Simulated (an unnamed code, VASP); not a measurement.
# Ti4HS8Cl: VASP beside the unnamed code, part 2 of 2

One calculation is typed for both programs; each brings its own data sets and cutoff. How far apart do they land?  The structure shown is the end of the VASP relaxation below.

VASP 6.6.1 and the unnamed code.

So far: The starting structure; VASP: relaxation, revPBE with D3(BJ).

### Step 3. The unnamed code: single point, revPBE with D3(BJ)

Level of this step: the unnamed code beside VASP: Kohn-Sham DFT, plane waves, revPBE with D3(BJ) (unnamed code).

The unnamed code runs on its default PAW (the set named soft_2) files.

The same cell, functional, mesh and smearing now go to the unnamed code, which takes its cutoff from its data sets.

Input file input.yaml:

```yaml
crystal:
  lattice:
    - [6.82400115, 0.0, 0.0]
    - [-3.41200057, 5.90975835, 0.0]
    - [0.0, 0.0, 22.0599]
  atoms:
    - { symbol: S, position: [0.33333333, 0.16666667, 0.36672877] }
    - { symbol: S, position: [0.33333333, 0.66666667, 0.36672877] }
    - { symbol: S, position: [0.83333333, 0.16666667, 0.36672877] }
    - { symbol: S, position: [0.83333333, 0.66666667, 0.36672877] }
    - { symbol: S, position: [0.17012057, 0.33758898, 0.49604138] }
    - { symbol: S, position: [0.1621615, 0.83202636, 0.49588586] }
    - { symbol: S, position: [0.66675385, 0.32872539, 0.49546061] }
    - { symbol: S, position: [0.66623491, 0.83321854, 0.49490798] }
    - { symbol: Ti, position: [0.99979699, 0.98387423, 0.43110995] }
    - { symbol: Ti, position: [0.99903584, 0.49978459, 0.43149405] }
    - { symbol: Ti, position: [0.5153072, 0.01436679, 0.43057828] }
    - { symbol: Ti, position: [0.48423976, 0.49988784, 0.43116546] }
    - { symbol: Cl, position: [0.78964142, 0.60548146, 0.63665391] }
    - { symbol: H, position: [0.94867411, 0.79324359, 0.65854428] }
hamiltonian:
  xc: revpbe
  pseudopotentials: { kind: paw }
  dispersion: d3bj
kpoints:
  mp_grid: { grid: [3, 3, 1] }
scf:
  occupations: { method: gaussian, width: 0.05 }
  n_extra_bands: 7
efield:
  axis: 3
  dipole_correction: true
  ramp_width: 0.04
output:
  forces: true
  eigenvalues: true
  write_density: true
  write_potential: true
  elf: true
  volumetric_format: npy
```

Launch:

```bash
$ dft run input.yaml --threads 4 --pin off --max-ram 9216MiB --backend cpu --events-out ev --progress --plain --runs-dir out
```

Numbers of over 12 decimals in the logs are rounded to 6 here.

The program printed:

```text
scf.n_extra_bands = 7 over 52 filled bands (N_el = 104.0): the run solves 59 bands
Engine: dft, aarch64-unknown-linux-gnu
Pseudopotentials: kind: paw
Pseudopotential: S, paw, valence charge 6, recommended cutoff 420 eV (normal), S.paw
Pseudopotential: Ti, paw, valence charge 12, recommended cutoff 420 eV (normal), Ti.paw
Pseudopotential: Cl, paw, valence charge 7, recommended cutoff 420 eV (normal), Cl.paw
Pseudopotential: H, paw, valence charge 1, recommended cutoff 420 eV (normal), H.paw
Functional definition: revPBE
  parameter kappa = 1.245
  parameter beta = 0.066725
  exchange = pbe_x(kappa = kappa, mu = beta*pi^2/3)
  correlation = pbe_c(beta = beta)
Crystal: 14 atoms, lattice volume = 889.636 Å³
Basis set: ecut = 420 eV, 17473 PW (Γ), exchange–correlation on 96×96×300 points (8 copies of the dense FFT grid, shifted against one another)
Bands: 59, of which v1, the nominal top of the filled ones, is band 52 counted from 1 (51 counted from 0)
Symmetry: 1 space group operations
Space group: P1 (ITA 1), of the structure as read, at distance tolerance 9.6e-5 Å
k-points: 5 of 9 (time reversal used)
Non-local potential: S, projectors of the file, l = 0: 2, l = 1: 2, l = 2: 2
Non-local potential: Ti, projectors of the file, l = 0: 3, l = 1: 2, l = 2: 3, l = 3: 1
Non-local potential: Cl, projectors of the file, l = 0: 2, l = 1: 2, l = 2: 2
Non-local potential: H, projectors of the file, l = 0: 2, l = 1: 1
PAW form: soft (Blöchl's): semilocal exchange-correlation on the pseudo side does not see the compensation charge
PAW frozen core: S, regenerated for the run's functional, and the local potential with it (the file was generated under x = pbe(κ = 0.804, μ = 0.219515), c = pbe(β = 0.066725))
PAW frozen core: Ti, regenerated for the run's functional, and the local potential with it (the file was generated under x = pbe(κ = 0.804, μ = 0.219515), c = pbe(β = 0.066725))
PAW frozen core: Cl, regenerated for the run's functional, and the local potential with it (the file was generated under x = pbe(κ = 0.804, μ = 0.219515), c = pbe(β = 0.066725))
PAW one-centre angular grid: S, 110 points (default); XC on 64 Gauss nodes
PAW one-centre angular grid: Ti, 590 points (default); XC on 64 Gauss nodes
PAW one-centre angular grid: Cl, 110 points (default); XC on 64 Gauss nodes
PAW one-centre angular grid: H, 110 points (default); XC on 64 Gauss nodes
Initial density: superposition of atomic densities (neutral atoms: chi_scale 0, normalization atom), corrected by the library's trained network
Initial wavefunctions: pseudopotential atomic-orbital guess
Functional: x = revpbe(κ = 1.245, μ = 0.219515), c = pbe(β = 0.066725)
SCF iter   1: F=—  HF=-18369.223992 eV  |F-HF|=—  |Δ(HF+E_count)|=         —  Δρ=2.36e-3  dr2=8.92e-2  ethr=1.77e-3  p=0.040 e·Å  D=8.06e-3 V/Å  ΔV_dip=-0.18 eV  dr2_dipole=2.78e-3  V_vac-E_F(+/−)=5.61/5.79 eV  ⟨swp⟩=6.6  Hψ=1305  notcnv=0
efield: sawtooth ramp at fractional position 0.9926 (placed from the atoms, in the widest stretch of the axis that holds none; the zero of the levels goes with the place), width 0.0400; the density the first Hamiltonian is built on has a dipole p = 0.040 e·Å; the dipole correction subtracts the counter field D = 8.06e-3 V/Å, which shifts the + side's vacuum level by -0.18 eV against the − side's; the planar-averaged density in the ramp window peaks in size at 4.3e-5 e/Å³
preconditioner: auto → Resta (q_TF=auto, 1.908 Å⁻¹)  ε∞=3.8  [insulator: Δε(μ)=0.373 eV  Ē_g=6.358 eV  σ=0.050 eV  W_gap=1.00  n_scr=96 (ndim 8)  ℏωp=10.6 eV  f_vac=0.660  D(μ)=0.00/eV (n_scr^D=0)  ε∞_Penn≈3.8  vacuum switching on, ρ_ref=2.9e-3 e/Å³]
SCF iter   2: F=—  HF=-18369.232212 eV  |F-HF|=—  |Δ(HF+E_count)|=   8.22e-3  Δρ=2.94e-3  dr2=1.33e-1  ethr=8.58e-5  p=0.067 e·Å  D=1.36e-2 V/Å  ΔV_dip=-0.30 eV  dr2_dipole=9.92e-5  V_vac-E_F(+/−)=5.58/5.88 eV  ⟨swp⟩=3.0  Hψ=568  notcnv=0  defer=12
SCF iter   3: F=—  HF=-18369.218310 eV  |F-HF|=—  |Δ(HF+E_count)|=   1.39e-2  Δρ=7.27e-4  dr2=5.93e-3  ethr=8.58e-5  p=0.066 e·Å  D=1.34e-2 V/Å  ΔV_dip=-0.30 eV  dr2_dipole=9.08e-5  V_vac-E_F(+/−)=5.51/5.80 eV  ⟨swp⟩=2.0  Hψ=436  notcnv=0  defer=12
SCF iter   4: F=—  HF=-18369.220283 eV  |F-HF|=—  |Δ(HF+E_count)|=   1.97e-3  Δρ=2.38e-4  dr2=2.30e-3  ethr=5.70e-6  p=0.074 e·Å  D=1.52e-2 V/Å  ΔV_dip=-0.33 eV  dr2_dipole=5.54e-4  V_vac-E_F(+/−)=5.44/5.77 eV  ⟨swp⟩=2.0  Hψ=447  notcnv=0  defer=12
SCF iter   5: F=—  HF=-18369.220158 eV  |F-HF|=—  |Δ(HF+E_count)|=   1.25e-4  Δρ=9.22e-5  dr2=2.49e-4  ethr=2.22e-6  p=0.083 e·Å  D=1.69e-2 V/Å  ΔV_dip=-0.37 eV  dr2_dipole=2.86e-6  V_vac-E_F(+/−)=5.41/5.78 eV  ⟨swp⟩=2.0  Hψ=397  notcnv=0  defer=12
SCF iter   6: F=—  HF=-18369.220143 eV  |F-HF|=—  |Δ(HF+E_count)|=   1.53e-5  Δρ=7.73e-5  dr2=1.32e-4  ethr=2.39e-7  p=0.085 e·Å  D=1.73e-2 V/Å  ΔV_dip=-0.38 eV  dr2_dipole=1.48e-7  V_vac-E_F(+/−)=5.39/5.77 eV  ⟨swp⟩=2.0  Hψ=447  notcnv=0  defer=12
SCF iter   7: F=—  HF=-18369.220124 eV  |F-HF|=—  |Δ(HF+E_count)|=   1.85e-5  Δρ=4.06e-5  dr2=3.25e-5  ethr=1.27e-7  p=0.085 e·Å  D=1.74e-2 V/Å  ΔV_dip=-0.38 eV  dr2_dipole=1.34e-6  V_vac-E_F(+/−)=5.39/5.77 eV  ⟨swp⟩=2.0  Hψ=410  notcnv=0  defer=12
SCF iter   8: F=—  HF=-18369.219763 eV  |F-HF|=—  |Δ(HF+E_count)|=   3.61e-4  Δρ=1.33e-5  dr2=2.83e-6  ethr=3.12e-8  p=0.086 e·Å  D=1.75e-2 V/Å  ΔV_dip=-0.39 eV  dr2_dipole=6.12e-8  V_vac-E_F(+/−)=5.38/5.77 eV  ⟨swp⟩=2.0  Hψ=409  notcnv=0  defer=12
SCF iter   9: F=—  HF=-18369.219763 eV  |F-HF|=—  |Δ(HF+E_count)|=   6.74e-7  Δρ=4.46e-6  dr2=2.60e-7  ethr=2.73e-9  p=0.086 e·Å  D=1.76e-2 V/Å  ΔV_dip=-0.39 eV  dr2_dipole=2.26e-9  V_vac-E_F(+/−)=5.38/5.77 eV  ⟨swp⟩=2.0  Hψ=434  notcnv=0  defer=12
SCF iter  10: F=-18369.219763 eV  HF=-18369.219763 eV  |F-HF|=3.29e-9  |Δ(HF+E_count)|=   1.26e-8  Δρ=1.80e-6  dr2=5.15e-8  ethr=9.62e-11  p=0.086 e·Å  D=1.76e-2 V/Å  ΔV_dip=-0.39 eV  dr2_dipole=6.20e-12  V_vac-E_F(+/−)=5.38/5.77 eV  ⟨swp⟩=17.4  Hψ=2462  notcnv=0
SCF 1 converged in 10 iterations: F = -18369.219763 eV  dr2 = 5.15e-8
  greatest PAW one-centre occupation: 0.999 electrons in one spin orbital (limit 2), on the Ti atom at site 9 (counted from 0), in its partial waves of l = 0
WARN: The output density's exchange-correlation potential varies sharply where the density is thin. Do not read a vacuum level from v_tot or v_xc, or from such a field of the output density. On a cell that repeats whose density bears no net charge and no dipole along the vacuum's axis use v_es (v_loc + v_h of the components); under efield.dipole_correction with no amplitude use v_es + v_field, which holds any externa [...]
SCF converged after 10 iterations
Free energy (F): -18369.219763 eV
Harris-Foulkes:  -18369.219763 eV  (|F-HF|=3.29e-9)
Internal energy: -18369.219763 eV  (E = F + TS)
E sigma→0 (E₀):  -18369.219763 eV
Entropy (-TS):   -0.000000 eV (-0.000 meV/atom)
Fermi energy:    -1.845822 eV
Dipole field:    D = 0.017572 V/Å  (p = 0.086392 e·Å, saw-weighted, corrected)
Work function:   Φ+ = 5.3831 eV   Φ− = 5.7707 eV
Levels:          The Fermi level and band energies are counted from a zero that moves with the ramp; work functions are not
--- Per-component energies (eV) ---
  E_band       = -1849.284915
  E_kinetic    = 2113.258938
  E_local      = -57639.792595  (includes V_loc(G=0)·N_el)
  E_nonlocal   = 274.737283
  E_hartree    = 27714.877174
  E_xc         = -1286.763989
  E_vxc        = -1322.254369  (∫ρ·V_xc dr)
  E_paw        = -9679.704499  (= ΣΔE_a)
  E_vpaw       = -707.630944  (= ΣTr[D̂ρ^β])
  E_aug_tail   = -0.000539  (compensation charges beyond the density's cutoff)
  E_efield     = 0.000759  (sawtooth field / dipole correction)
  E_vefield    = 2.641979  (∫n·V_field dr)
  E_ewald      = 20141.478361
  E_disp       = -6.908210  (pairwise vdW)
  E_core_change = -0.402446  (= ΣΔE_core)
  E_smearing   = -0.000000  (= −TS)
  E_closure    = 0.000000  (closes the sum)
  Σ components = -18369.219763   (vs F -18369.219763, Δ=0.00e0)
--- Forces (eV/Å), atoms counted from 1 ---
  atom   1  S     -0.03131820    -0.00028333     0.05985816
  atom   2  S      0.02610625    -0.20234438    -0.02757833
  atom   3  S     -0.13325972     0.06642981    -0.03897444
  atom   4  S      0.13504450     0.10448597    -0.00883703
  atom   5  S      0.00206931    -0.00253710     0.00342928
  atom   6  S     -0.01282277     0.01206549     0.00309275
  atom   7  S      0.00253404    -0.01351081    -0.00243178
  atom   8  S      0.00626832     0.00782057     0.01356250
  atom   9  Ti    -0.01034167     0.01439078     0.00408477
  atom  10  Ti     0.00932801    -0.00309829    -0.00618236
  atom  11  Ti    -0.00598830    -0.00517728     0.00244614
  atom  12  Ti     0.00566754    -0.00118527    -0.00517451
  atom  13  Cl     0.01124472     0.01550782     0.01042293
  atom  14  H     -0.00454682     0.00740408    -0.00768953
  max |Σ_I F_I| component: 3.19e-5 eV/Å
--- Band table (eV; the first three rows and the last of 5) ---
  k-point 0: bands = [... 48 lower, -3.1911, -3.1456, -2.0279, -2.0143, -1.6783, -1.4703, -1.4551, -1.2664, ... 3 higher]
  k-point 1: bands = [... 48 lower, -3.2304, -3.1754, -2.7355, -2.6926, -1.5011, -1.1698, -1.0103, -0.9294, ... 3 higher]
  k-point 2: bands = [... 48 lower, -3.2260, -3.1731, -2.7353, -2.6903, -1.5041, -1.1718, -1.0121, -0.9320, ... 3 higher]
  k-point 4: bands = [... 48 lower, -3.2221, -3.1720, -2.7330, -2.6901, -1.5017, -1.1727, -1.0131, -0.9331, ... 3 higher]
```

The job ended after 12 s (4 threads of Arm Neoverse V2, shared host; peak memory 1.4 GiB).

In the SCF lines HF is the Harris–Foulkes energy and dr2 the Hartree energy of the density residual, in eV; the loop may stop once dr2 is under the threshold and the program's other checks hold. Hψ counts applications of the Hamiltonian.

### Step 4. Side by side

Known differences besides the PAW data sets themselves: the data sets hold 104 valence electrons in the unnamed code (default PAW (the set named soft_2) files) and 72 in VASP; the cutoff is 420 eV in the unnamed code and 300 eV in VASP (PREC = Normal, projectors in real space); the unnamed code makes its cores anew for this functional, VASP keeps those of its PBE data sets; VASP leaves aspherical gradient terms in its spheres out (LASPH is not set), the unnamed code keeps them. Total energies have different zeros and are not compared.

Both answers:

```
              quantity  unnamed  VASP  difference
gap on the k mesh (eV)   0.336  0.287      +0.049
```

Forces on 10 of the 14 atoms, picked by the larger force of the two programs (eV/Å; atoms numbered as in POSCAR):

```
atom        unnamed x, y, z           VASP x, y, z
  S1   -0.031, 0.000, 0.060   -0.031, 0.000, 0.071
  S2  0.026, -0.202, -0.028  0.023, -0.204, -0.026
  S3  -0.133, 0.066, -0.039  -0.132, 0.071, -0.039
  S4   0.135, 0.104, -0.009   0.137, 0.102, -0.008
  S6   -0.013, 0.012, 0.003   -0.007, 0.003, 0.004
  S7  0.003, -0.014, -0.002  0.005, -0.004, -0.007
  S8    0.006, 0.008, 0.014   0.007, 0.011, -0.001
 Ti9   -0.010, 0.014, 0.004   -0.006, 0.008, 0.005
Ti10  0.009, -0.003, -0.006  0.011, -0.003, -0.006
Cl13    0.011, 0.016, 0.010    0.010, 0.012, 0.006
```

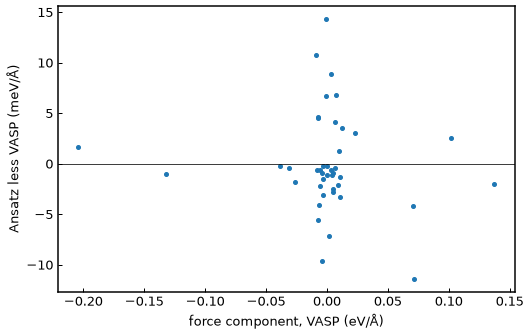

Difference of the force components against their size.

The forces differ by 4.8 meV/Å r.m.s., which is 9.8 % of the r.m.s. force of 0.05 eV/Å (both taken over all components, held atoms included).

### Step 5. Summary of results

* r.m.s. force difference (single point, revPBE with D3(BJ)): 4.8 meV/Å
* difference in gap on the k mesh (single point, revPBE with D3(BJ)): 0.049 eV

**Reading.** The difference in gap on the k mesh is 0.049 eV (single point, revPBE with D3(BJ)), within the 0.08 eV picked in this series as the mark of a large difference. Differences of this kind measure data sets and numerical settings, not the functional's error against experiment.

[Lines on the potential files, build, host, timing and source positions are cut from VASP's logs without a mark.]

[Logs are printed without paths, hosts, clocks, repeated set-up lines and the standing remarks that a program may print on its own settings, such as how far it seeks lower states.]

[Hosts, paths, dates, database ids (printed as entryN), source tags and the programs' standing remarks are cut or masked in the printed files.]
